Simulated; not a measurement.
Molecular dynamics of C$_{3}$H$_{10}$OSi (part 1 of 2)

The run: molecular dynamics of C$_{3}$H$_{10}$OSi, SMILES COC[SiH2]C. Method and program: RKS revPBE-d3bj/def2-SVP.

The geometry comes from this level: PBE0-D4/def2-TZVP. Figures and captions count atoms from 1; the log counts them from 0 in places.

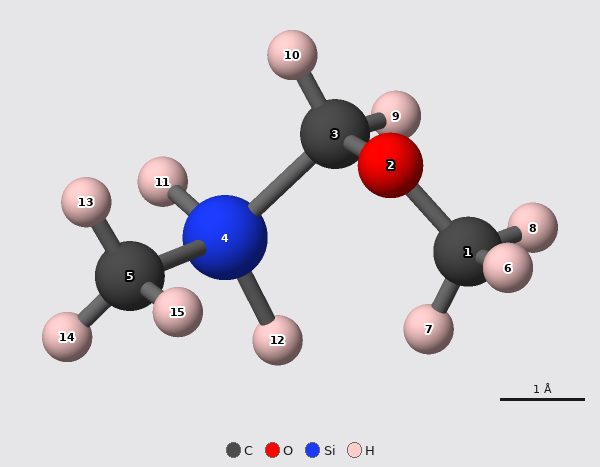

**Figure 1.** The starting structure (ball-and-stick view, seen at a tilt; atoms are numbered from 1 in the order of the input). Bond lengths as drawn: C–H 1.09 to 1.10 Å, C–O 1.40 to 1.41 Å, C–Si 1.87 to 1.90 Å and H–Si 1.49 Å.

## Input file
```yaml
crystal:
  periodic: [false, false, false]
  atoms:
    - {symbol: C, position_ang: [-0.741050, 0.180053, 2.011658]}
    - {symbol: O, position_ang: [0.324192, 0.786043, 1.334992]}
    - {symbol: C, position_ang: [1.104388, -0.134110, 0.595648]}
    - {symbol: Si, position_ang: [0.287445, -0.763796, -1.003091]}
    - {symbol: C, position_ang: [-0.362873, 0.676531, -1.999046]}
    - {symbol: H, position_ang: [-1.257530, 0.960098, 2.571709]}
    - {symbol: H, position_ang: [-1.455512, -0.293765, 1.324418]}
    - {symbol: H, position_ang: [-0.385389, -0.587154, 2.714303]}
    - {symbol: H, position_ang: [1.420624, -0.976350, 1.231484]}
    - {symbol: H, position_ang: [2.018060, 0.399271, 0.312891]}
    - {symbol: H, position_ang: [1.334730, -1.514042, -1.754311]}
    - {symbol: H, position_ang: [-0.817575, -1.721115, -0.710522]}
    - {symbol: H, position_ang: [0.449523, 1.350630, -2.280530]}
    - {symbol: H, position_ang: [-0.858501, 0.338158, -2.911357]}
    - {symbol: H, position_ang: [-1.082433, 1.248647, -1.408847]}
basis:
  gaussian: {orbitals: def2-SVP}
hamiltonian: {xc: {name: revPBE}, dispersion: d3bj}
md: {timestep: 0.5 fs, n_steps: 20, ensemble: nve, temperature: 500, initial_velocities: maxwell_boltzmann, seed: 635}
```

Machine: 4 threads of Intel Xeon @ 2.80GHz, 23 GiB of memory available, shared host.

Run as:
```bash
dft run in.yaml --threads 4 --pin off --events-out ev --progress --plain --max-ram 10444MiB
```

## The program's output
```
Functional definition: revPBE
  name "revPBE"
  cite "Zhang & Yang, Phys. Rev. Lett. 80, 890 (1998) doi:10.1103/PhysRevLett.80.890"
  cite "Perdew, Burke & Ernzerhof, Phys. Rev. Lett. 77, 3865 (1996) doi:10.1103/PhysRevLett.77.3865"
  parameter kappa = 1.245
  parameter beta = 0.06672455060314922
  exchange = pbe_x(kappa = kappa, mu = beta*pi^2/3)
  correlation = pbe_c(beta = beta)
1393 factors; their error is unknown
mean field evaluation 1: about -13176.8340 eV, gradient 6.9e1 eV
mean field evaluation 2: about -13161.1410 eV, gradient 1.0e2 eV
mean field evaluation 4: about -13188.4893 eV, gradient 8.0e0 eV
mean field evaluation 8: about -13188.6054 eV, gradient 3.9e-1 eV
mean field evaluation 16: about -13188.5329 eV, gradient 1.5e-3 eV
mean field -13188.53288558 eV, -484.6696440365 hartree, gradient 5.2e-5 eV, S^2 0.000000; 0 other end points of the search recorded, 0 dependent functions left out
the calculation of the forces begins
reference -13188.53293356 eV, -484.6696457995 hartree; 25, 25 occupied and 99, 99 virtual orbitals, 1393 factors
md step     0: t =     0.00 fs  T =   500.0 K  F+E_penalty+E_count = -13189.29618797 eV  E_kin = 0.840190 eV  conserved = -13188.45599797 eV  (28 SCF iters)
these checks for a lower state are left out or cut short: starts, cluster_reference, orbital_swaps, neighbouring_geometries, increment
1393 factors; their error is unknown
mean field -13188.50996543 eV, -484.6688017363 hartree, gradient 2.4e-5 eV, S^2 0.000000; 0 other end points of the search recorded, 0 dependent functions left out
[... from here on the field's lines of each further geometry are left out, up to the last ...]
md step     1: t =     0.50 fs  T =   487.0 K  F+E_penalty+E_count = -13189.27388856 eV  E_kin = 0.818271 eV  conserved = -13188.45561751 eV  (28 SCF iters)
md step     2: t =     1.00 fs  T =   463.1 K  F+E_penalty+E_count = -13189.23320898 eV  E_kin = 0.778240 eV  conserved = -13188.45496876 eV  (30 SCF iters)
md step     3: t =     1.50 fs  T =   434.2 K  F+E_penalty+E_count = -13189.18394263 eV  E_kin = 0.729611 eV  conserved = -13188.45433155 eV  (29 SCF iters)
md step     4: t =     2.00 fs  T =   405.7 K  F+E_penalty+E_count = -13189.13573482 eV  E_kin = 0.681757 eV  conserved = -13188.45397748 eV  (29 SCF iters)
md step     5: t =     2.50 fs  T =   380.9 K  F+E_penalty+E_count = -13189.09405217 eV  E_kin = 0.640055 eV  conserved = -13188.45399669 eV  (28 SCF iters)
md step     6: t =     3.00 fs  T =   359.8 K  F+E_penalty+E_count = -13189.05880141 eV  E_kin = 0.604549 eV  conserved = -13188.45425258 eV  (29 SCF iters)
md step     7: t =     3.50 fs  T =   340.2 K  F+E_penalty+E_count = -13189.02624175 eV  E_kin = 0.571734 eV  conserved = -13188.45450815 eV  (30 SCF iters)
md step     8: t =     4.00 fs  T =   320.1 K  F+E_penalty+E_count = -13188.99245172 eV  E_kin = 0.537861 eV  conserved = -13188.45459042 eV  (29 SCF iters)
md step     9: t =     4.50 fs  T =   298.4 K  F+E_penalty+E_count = -13188.95596272 eV  E_kin = 0.501495 eV  conserved = -13188.45446755 eV  (31 SCF iters)
md step    10: t =     5.00 fs  T =   276.2 K  F+E_penalty+E_count = -13188.91837381 eV  E_kin = 0.464159 eV  conserved = -13188.45421488 eV  (30 SCF iters)
md step    11: t =     5.50 fs  T =   255.5 K  F+E_penalty+E_count = -13188.88333043 eV  E_kin = 0.429389 eV  conserved = -13188.45394157 eV  (30 SCF iters)
md step    12: t =     6.00 fs  T =   238.8 K  F+E_penalty+E_count = -13188.85492814 eV  E_kin = 0.401199 eV  conserved = -13188.45372951 eV  (32 SCF iters)
md step    13: t =     6.50 fs  T =   227.8 K  F+E_penalty+E_count = -13188.83644108 eV  E_kin = 0.382828 eV  conserved = -13188.45361325 eV  (32 SCF iters)
md step    14: t =     7.00 fs  T =   223.9 K  F+E_penalty+E_count = -13188.82974703 eV  E_kin = 0.376162 eV  conserved = -13188.45358498 eV  (32 SCF iters)
md step    15: t =     7.50 fs  T =   227.2 K  F+E_penalty+E_count = -13188.83538562 eV  E_kin = 0.381769 eV  conserved = -13188.45361697 eV  (32 SCF iters)
md step    16: t =     8.00 fs  T =   237.6 K  F+E_penalty+E_count = -13188.85291166 eV  E_kin = 0.399219 eV  conserved = -13188.45369273 eV  (32 SCF iters)
md step    17: t =     8.50 fs  T =   254.3 K  F+E_penalty+E_count = -13188.88111177 eV  E_kin = 0.427286 eV  conserved = -13188.45382621 eV  (31 SCF iters)
md step    18: t =     9.00 fs  T =   276.0 K  F+E_penalty+E_count = -13188.91780350 eV  E_kin = 0.463746 eV  conserved = -13188.45405704 eV  (30 SCF iters)
md step    19: t =     9.50 fs  T =   300.5 K  F+E_penalty+E_count = -13188.95930599 eV  E_kin = 0.504894 eV  conserved = -13188.45441243 eV  (30 SCF iters)
the calculation of the forces begins
reference -13188.24669068 eV, -484.6591265677 hartree; 25, 25 occupied and 99, 99 virtual orbitals, 1393 factors
1393 factors; their error is unknown
mean field evaluation 192: about -13188.2465 eV, gradient 2.2e-1 eV
mean field -13188.24664228 eV, -484.6591247890 hartree, gradient 2.6e-5 eV, S^2 0.000000; 1 other end points of the search recorded, 0 dependent functions left out
the calculation of the forces begins
reference -13188.24669068 eV, -484.6591265677 hartree; 25, 25 occupied and 99, 99 virtual orbitals, 1393 factors
md step    20: t =    10.00 fs  T =   324.5 K  F+E_penalty+E_count = -13189.00014370 eV  E_kin = 0.545290 eV  conserved = -13188.45485337 eV  (30 SCF iters)
```

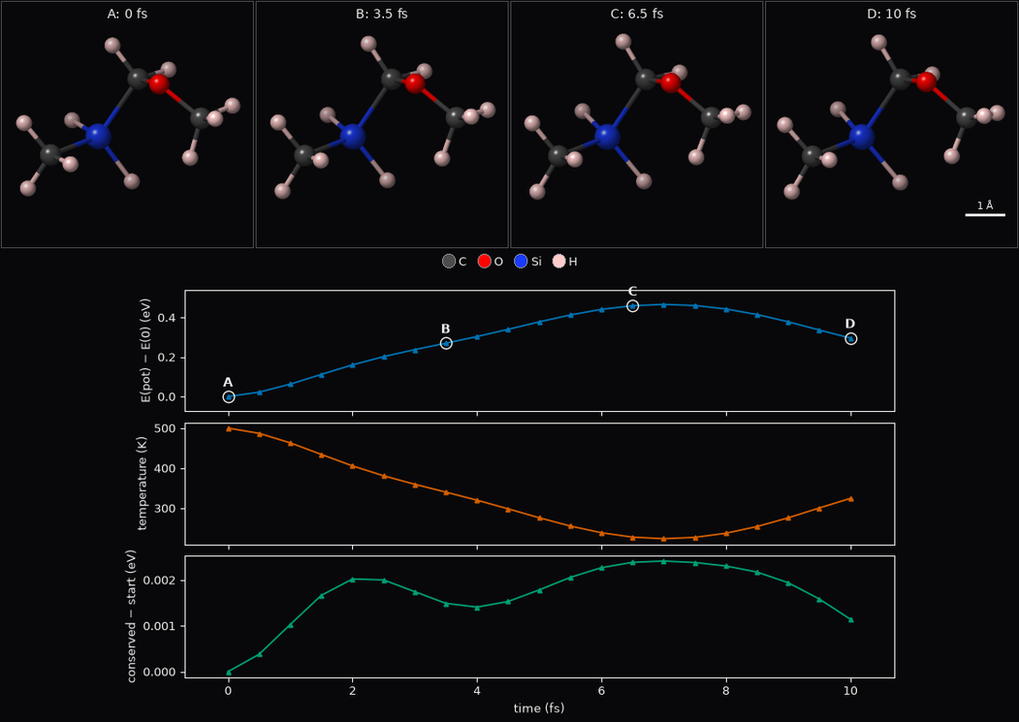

**Figure 2.** Frames of the molecular dynamics (ball-and-stick, seen at a tilt) above the curves, on which the letters mark them. The trajectory kept here has 21 frames over 10 fs. The temperature starts at 500 K, ranges from 224 to 500 K and averages 258 K over the second half. The potential energy ends 0.296 eV above its first value. The conserved quantity stays within 0.0024 eV. After an unweighted best fit of the last frame on the first, the root-mean-square displacement is 0.14 Å, and H11 has moved furthest (0.28 Å).

```
Total energy: -13189.00019210 eV, -484.6868172341 hartree
Atom 0 at    -0.739624     0.169353     2.052996 Å, force     0.469210    -0.147777    -0.034747 eV/Å
Atom 1 at     0.343810     0.805576     1.431122 Å, force     0.703349     0.108648    -0.456923 eV/Å
Atom 2 at     1.083272    -0.076202     0.562603 Å, force    -0.190019    -0.450401     1.194108 eV/Å
Atom 3 at     0.284582    -0.790797    -1.031850 Å, force    -0.157370     0.641365     0.411474 eV/Å
Atom 4 at    -0.366897     0.658978    -2.074359 Å, force    -0.198027     0.408714     0.728296 eV/Å
Atom 5 at    -1.203505     0.910296     2.700618 Å, force    -0.349316     0.314624     0.499645 eV/Å
Atom 6 at    -1.448382    -0.152349     1.304355 Å, force    -1.100088    -0.307872    -0.716997 eV/Å
Atom 7 at    -0.502107    -0.765451     2.626552 Å, force     0.367240     0.211469     0.132852 eV/Å
Atom 8 at     1.295997    -0.987932     1.178966 Å, force     0.281499    -0.209672    -0.103552 eV/Å
Atom 9 at     2.089257     0.360971     0.383291 Å, force    -0.194491     0.249742    -0.187361 eV/Å
Atom 10 at     1.558634    -1.430552    -1.611065 Å, force    -0.748124    -0.195041    -0.093003 eV/Å
Atom 11 at    -0.917132    -1.680132    -0.602184 Å, force     0.787001     0.095157    -0.438670 eV/Å
Atom 12 at     0.463926     1.291485    -2.394177 Å, force     0.638831     0.089484    -0.432074 eV/Å
Atom 13 at    -0.946420     0.349597    -2.943966 Å, force    -0.306908    -0.112749    -0.523976 eV/Å
Atom 14 at    -0.973313     1.397372    -1.479046 Å, force    -0.002787    -0.695692     0.020929 eV/Å
Dipole moment:    -0.082431    -0.126055    -0.095461 e Å
```

## Trajectory as extended XYZ (Å, eV, eV/Å), 21 frames, from step=0 to step=20
```
15
Properties=species:S:1:pos:R:3:forces:R:3 step=0 time_fs=0.0 energy=-13189.29619 temperature=500.0
C    -0.7410    0.1801    2.0117    0.1605   0.1272  -0.1066
O     0.3242    0.7860    1.3350    0.0902   0.5654  -0.0243
C     1.1044   -0.1341    0.5956   -0.1661   0.0824  -0.0094
Si    0.2874   -0.7638   -1.0031    0.0227  -0.2052  -0.0617
C    -0.3629    0.6765   -1.9990    0.0282  -0.0940   0.0656
H    -1.2575    0.9601    2.5717   -0.3179   0.4008   0.3249
H    -1.4555   -0.2938    1.3244   -0.4359  -0.2832  -0.3049
H    -0.3854   -0.5872    2.7143    0.1164  -0.4550   0.4179
H     1.4206   -0.9764    1.2315    0.2190  -0.4858   0.2880
H     2.0181    0.3993    0.3129    0.4833   0.2433  -0.1729
H     1.3347   -1.5140   -1.7543    0.2183  -0.1667  -0.1755
H    -0.8176   -1.7211   -0.7105   -0.2308  -0.1973   0.0558
H     0.4495    1.3506   -2.2805    0.4159   0.3464  -0.1401
H    -0.8585    0.3382   -2.9114   -0.2557  -0.1680  -0.4725
H    -1.0824    1.2486   -1.4088   -0.3481   0.2898   0.3158
15
Properties=species:S:1:pos:R:3:forces:R:3 step=1 time_fs=0.5 energy=-13189.27389 temperature=487.0
C    -0.7393    0.1802    2.0150   -0.2006   0.1413  -0.4444
O     0.3242    0.7861    1.3402    0.2039   0.6185  -0.0763
C     1.1034   -0.1305    0.5921   -0.4010  -0.0257   0.1644
Si    0.2871   -0.7656   -1.0046    0.1045   0.0422  -0.0163
C    -0.3639    0.6745   -2.0017    0.4603  -0.2327  -0.3842
H    -1.2519    0.9658    2.5789   -0.2887   0.2510   0.2555
H    -1.4536   -0.2953    1.3109   -0.2837  -0.0865  -0.0538
H    -0.3972   -0.5994    2.7034    0.2123  -0.5300   0.5462
H     1.4096   -0.9701    1.2334    0.2505  -0.5724   0.2786
H     2.0195    0.3905    0.3206    0.6526   0.3896  -0.2431
H     1.3476   -1.5030   -1.7418    0.2312  -0.2292  -0.2267
H    -0.8164   -1.7071   -0.7043   -0.3340  -0.3367   0.0652
H     0.4482    1.3601   -2.2785    0.3325   0.1465  -0.1771
H    -0.8663    0.3331   -2.9153   -0.1576  -0.0776  -0.3375
H    -1.0597    1.2598   -1.4240   -0.7822   0.5017   0.6495
15
Properties=species:S:1:pos:R:3:forces:R:3 step=2 time_fs=1.0 energy=-13189.23321 temperature=463.1
C    -0.7375    0.1804    2.0183   -0.5404   0.1391  -0.7147
O     0.3242    0.7862    1.3454    0.3132   0.6622  -0.1246
C     1.1024   -0.1270    0.5885   -0.5679  -0.1366   0.3452
Si    0.2867   -0.7675   -1.0062    0.1882   0.2679   0.0199
C    -0.3649    0.6725   -2.0044    0.8309  -0.3405  -0.8085
H    -1.2470    0.9720    2.5867   -0.2429   0.0785   0.1689
H    -1.4524   -0.2971    1.2973   -0.1356   0.1031   0.1958
H    -0.4086   -0.6129    2.6938    0.2812  -0.5530   0.6231
H     1.3992   -0.9652    1.2360    0.2663  -0.6156   0.2389
H     2.0225    0.3827    0.3278    0.7670   0.4986  -0.2918
H     1.3610   -1.4925   -1.7298    0.2307  -0.2808  -0.2663
H    -0.8160   -1.6939   -0.6979   -0.4260  -0.4641   0.0732
H     0.4476    1.3699   -2.2768    0.2357  -0.0662  -0.2098
H    -0.8744    0.3278   -2.9200   -0.0498   0.0215  -0.1821
H    -1.0388    1.2722   -1.4376   -1.1506   0.6859   0.9329
15
Properties=species:S:1:pos:R:3:forces:R:3 step=3 time_fs=1.5 energy=-13189.18394 temperature=434.2
C    -0.7359    0.1806    2.0214   -0.8345   0.1070  -0.9024
O     0.3243    0.7865    1.3506    0.4169   0.6959  -0.1694
C     1.1012   -0.1234    0.5850   -0.6480  -0.2402   0.5281
Si    0.2863   -0.7693   -1.0077    0.2691   0.4638   0.0480
C    -0.3657    0.6704   -2.0072    1.0874  -0.3760  -1.1467
H    -1.2427    0.9785    2.5949   -0.1881  -0.1026   0.0744
H    -1.4515   -0.2987    1.2841   -0.0058   0.2737   0.4260
H    -0.4192   -0.6277    2.6856    0.3212  -0.5132   0.6430
H     1.3894   -0.9617    1.2392    0.2678  -0.6149   0.1690
H     2.0273    0.3761    0.3343    0.8066   0.5608  -0.3152
H     1.3750   -1.4826   -1.7185    0.2145  -0.3203  -0.2932
H    -0.8166   -1.6818   -0.6913   -0.4993  -0.5730   0.0776
H     0.4476    1.3796   -2.2756    0.1380  -0.2771  -0.2403
H    -0.8826    0.3226   -2.9252    0.0584   0.1218  -0.0230
H    -1.0206    1.2862   -1.4490   -1.4042   0.7944   1.1240
15
Properties=species:S:1:pos:R:3:forces:R:3 step=4 time_fs=2.0 energy=-13189.13573 temperature=405.7
C    -0.7344    0.1808    2.0243   -1.0696   0.0365  -1.0058
O     0.3245    0.7868    1.3558    0.5146   0.7194  -0.2111
C     1.0999   -0.1199    0.5816   -0.6334  -0.3281   0.7082
Si    0.2860   -0.7711   -1.0093    0.3419   0.6236   0.0698
C    -0.3663    0.6682   -2.0103    1.1966  -0.3033  -1.3539
H    -1.2388    0.9847    2.6033   -0.1317  -0.2792  -0.0192
H    -1.4507   -0.2995    1.2720    0.0974   0.4181   0.6249
H    -0.4291   -0.6437    2.6790    0.3347  -0.4089   0.6085
H     1.3803   -0.9597    1.2428    0.2580  -0.5744   0.0731
H     2.0340    0.3708    0.3400    0.7611   0.5726  -0.3132
H     1.3895   -1.4735   -1.7079    0.1815  -0.3474  -0.3072
H    -0.8184   -1.6711   -0.6846   -0.5473  -0.6580   0.0764
H     0.4479    1.3885   -2.2751    0.0489  -0.4737  -0.2699
H    -0.8908    0.3177   -2.9304    0.1586   0.2167   0.1254
H    -1.0058    1.3022   -1.4577   -1.5111   0.7862   1.1941
15
Properties=species:S:1:pos:R:3:forces:R:3 step=5 time_fs=2.5 energy=-13189.09405 temperature=380.9
C    -0.7331    0.1810    2.0270   -1.2418  -0.0736  -1.0341
O     0.3247    0.7873    1.3610    0.6059   0.7328  -0.2502
C     1.0985   -0.1165    0.5784   -0.5292  -0.3958   0.8812
Si    0.2856   -0.7728   -1.0108    0.4019   0.7436   0.0878
C    -0.3667    0.6660   -2.0137    1.1550  -0.1079  -1.4129
H    -1.2353    0.9902    2.6117   -0.0798  -0.4396  -0.1046
H    -1.4496   -0.2994    1.2614    0.1703   0.5327   0.7856
H    -0.4382   -0.6607    2.6739    0.3272  -0.2478   0.5294
H     1.3717   -0.9591    1.2465    0.2403  -0.5019  -0.0420
H     2.0426    0.3669    0.3450    0.6325   0.5377  -0.2894
H     1.4044   -1.4653   -1.6980    0.1318  -0.3626  -0.3090
H    -0.8215   -1.6619   -0.6777   -0.5650  -0.7149   0.0677
H     0.4483    1.3964   -2.2751   -0.0253  -0.6462  -0.2989
H    -0.8985    0.3133   -2.9353    0.2444   0.3006   0.2519
H    -0.9946    1.3200   -1.4635   -1.4682   0.6430   1.1375
15
Properties=species:S:1:pos:R:3:forces:R:3 step=6 time_fs=3.0 energy=-13189.05880 temperature=359.8
C    -0.7321    0.1813    2.0295   -1.3533  -0.2163  -1.0033
O     0.3250    0.7878    1.3661    0.6906   0.7366  -0.2871
C     1.0969   -0.1131    0.5754   -0.3526  -0.4427   1.0435
Si    0.2854   -0.7745   -1.0123    0.4447   0.8230   0.1046
C    -0.3668    0.6637   -2.0173    0.9895   0.1956  -1.3352
H    -1.2319    0.9947    2.6197   -0.0371  -0.5750  -0.1757
H    -1.4481   -0.2980    1.2526    0.2121   0.6163   0.9048
H    -0.4465   -0.6783    2.6700    0.3062  -0.0453   0.4199
H     1.3638   -0.9597    1.2502    0.2185  -0.4073  -0.1675
H     2.0527    0.3643    0.3493    0.4348   0.4658  -0.2497
H     1.4197   -1.4579   -1.6889    0.0667  -0.3671  -0.3001
H    -0.8260   -1.6545   -0.6706   -0.5494  -0.7420   0.0504
H     0.4487    1.4027   -2.2759   -0.0809  -0.7879  -0.3272
H    -0.9056    0.3096   -2.9397    0.3113   0.3695   0.3487
H    -0.9870    1.3393   -1.4666   -1.3011   0.3768   0.9740
```

Timing: the run behind this (15 atoms in its input) took 36 s of wall time on 4 threads of Intel Xeon at 2.8 GHz. The machine was shared, and the program was a development build.
